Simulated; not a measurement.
Input of the run:

```yaml
crystal:
  lattice:
    - [-1.531873, 1.370805, 3.651897]
    - [1.355917, -1.387137, 3.588382]
    - [1.540778, 1.396042, -3.658395]
  atoms:
    - { symbol: Br, position: [-0.002856, -0.010696, -0.011569], spin: 0.02 }
kpoints:
  mp_grid: { grid: [13, 13, 13] }
  band_path:
    path: [[0.0, 0.0, 0.5], [0.0, 0.0, 0.0], [-0.5, -0.5, 0.5]]
    npoints: 10
scf:
  occupations: { method: gaussian, width: 0.01 }
hamiltonian:
  xc: pbesol
  dispersion: d3bjatm
  pseudopotentials: { kind: all_electron, lapw: { basis_error: 0.001 } }
magnetization:
  spin_polarized: true
output:
  forces: true
  stress: true
  eigenvalues: true
  fatbands: true
  dos: { projected: true, de: 0.1, e_range: [-20, 8] }
  populations: true
```

System: Br, space group P-1 (No. 2), 1 atom in the cell, cell strained at random at fixed volume.

Method: PBEsol with D3(BJ)+ATM dispersion, all-electron LAPW, collinear spin, random start whose moments vanish, no spin-orbit coupling, 13×13×13 k mesh in the self-consistent step, Gaussian smearing of 0.01 eV.

Predict the main features of the density of states.

It is a metal. The density of states at the Fermi level is about 0.47 per eV and cell (mean within 0.25 eV). By projected weight, the states within 0.3 eV of the Fermi level are Br p almost alone. The tallest peak in the window is at −1.9 eV; by projected weight it is Br p almost alone.

The density of states comes from the program's own step for it, whose mesh and broadening can differ from those of the self-consistent step.

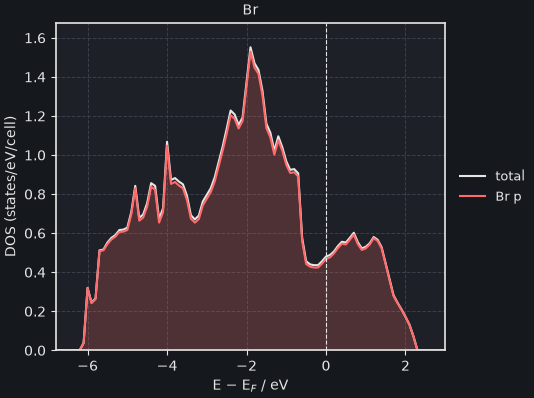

Density of states. Energies are counted from the Fermi level. The partial curves are projected on atomic shells.

The run behind this needed 3.9 min of wall time on one thread of Arm Neoverse V2, with a peak memory of 1.2 GiB. Launch command: `dft run input.yaml --threads 1 --pin off --max-ram 2560MiB --backend cpu --events-out ev --progress --plain --runs-dir out`. The host was shared, so the time is rough. The program was a development build.
